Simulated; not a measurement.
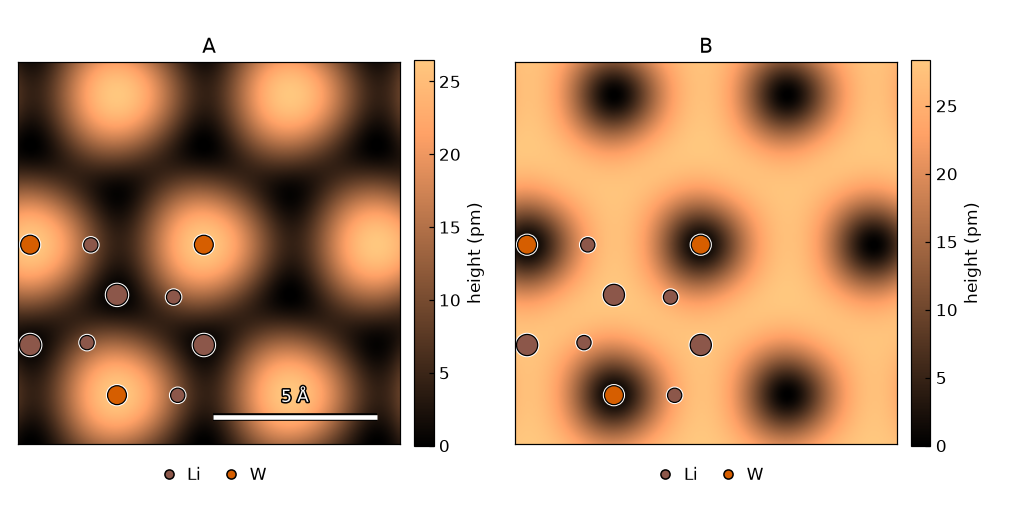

Two constant-current images of the same area of Li5Mg(001) (C2 bulk, the cell from a database of computed structures, not from a measurement, 4 atomic planes (those closer than 0.6 Å count as one), 7 Å, Li2Mg-terminated) with one W in place of Mg per surface cell (the only one of its kind in that plane of the cell), one at −1.00 V (set point 1.6 × 10⁻⁴ e/Å³) and one at +1.50 V (1.6 × 10⁻³ e/Å³), with the atoms seen from above drawn over one corner (deeper ones smaller).

Tersoff–Hamann simulation (s-wave tip); biases are sample biases. Bias windows are sharp sums over the levels of the k mesh.

All numbers here come from DFT PBEsol, scalar-relativistic, plane waves, PAW. Cutoff 420 eV, 12 × 12 k-points, Gaussian smearing 0.1 eV, dipole correction. The slab is a cut without reconstruction beyond its cell, at the source's lattice constants, with its lower half held fixed and the rest relaxed. The defects repeat every 5.3 Å and interact, so states at the Fermi level and the work function belong to this dense array. No spin polarisation; a magnetic state wasn't tried and may lie lower. Spin–orbit coupling is left out; with W it can shift levels and gaps. The run warns that the functional's potential is rough in the thin density of the vacuum, where the tip is; weak contrasts and barriers may feel it.

Question: Which image shows the filled states?

Answer: Image B. The filled states (−1.00 V) are brightest over the top Li atoms, the empty states (+1.50 V) over the W dopant.

Time and hardware: of two timed runs behind this (inputs of 12 atoms), the shorter took 2.2 min of wall time and the longer 2.6 min, on 2 threads of Arm Neoverse V1. Among them: PBEsol relaxation, 2.2 min. Launch command: `dft run input.yaml --threads 2 --pin off --max-ram 4423MiB --backend cpu --events-out ev --progress --plain --runs-dir out`. The hosts were shared, so the times are rough. The program was a development build.
